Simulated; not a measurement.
# GeS: ε₂ with and without spin–orbit coupling

GeS (space group Pnma, No. 62), a = 10.481 Å, b = 3.646 Å and c = 4.299 Å. Both runs use PBE on 2 × 6 × 6 k-points, from independent transitions between the bands; one adds spin–orbit coupling. The plot shows ε₂ for a field along the crystal's 3.65 Å period.

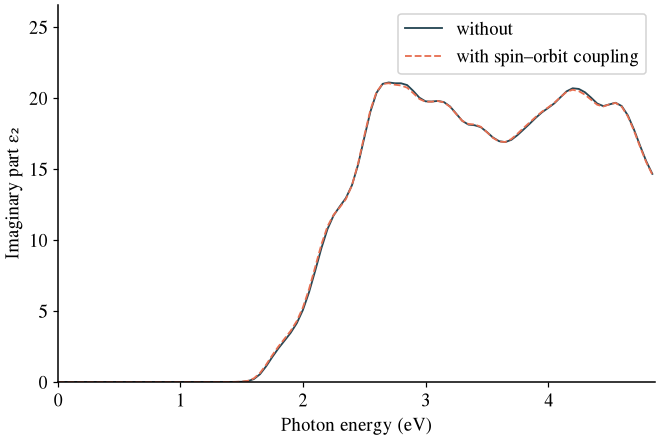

```
                     run  smallest vertical gap (eV)  ε∞, field along the crystal's 3.65 Å period  one peak of ε₂ (eV)
                 without                        1.13                                        14.41                  2.7
with spin–orbit coupling                        1.12                                        14.43                  2.7
```

The smallest vertical gap changes by less than 0.02 eV. In the range drawn the two curves lie at most 1 % of the tallest peak apart. Small bumps can be left over from the k-mesh. Local fields are left out. PBE as a rule gives too small a gap.

Values given without a source come from calculations.

Run times and hardware (SCF and optical response, GeS, 8 atoms, k-mesh 2×6×5, cutoff 420 eV, dense mesh 2×6×6), all on 4 threads of Intel Xeon Platinum 8488C (Sapphire Rapids), shared host:

| level | wall time |
| --- | --- |
| PBE | 51 s |
| PBE, spin-orbit | 12 min |
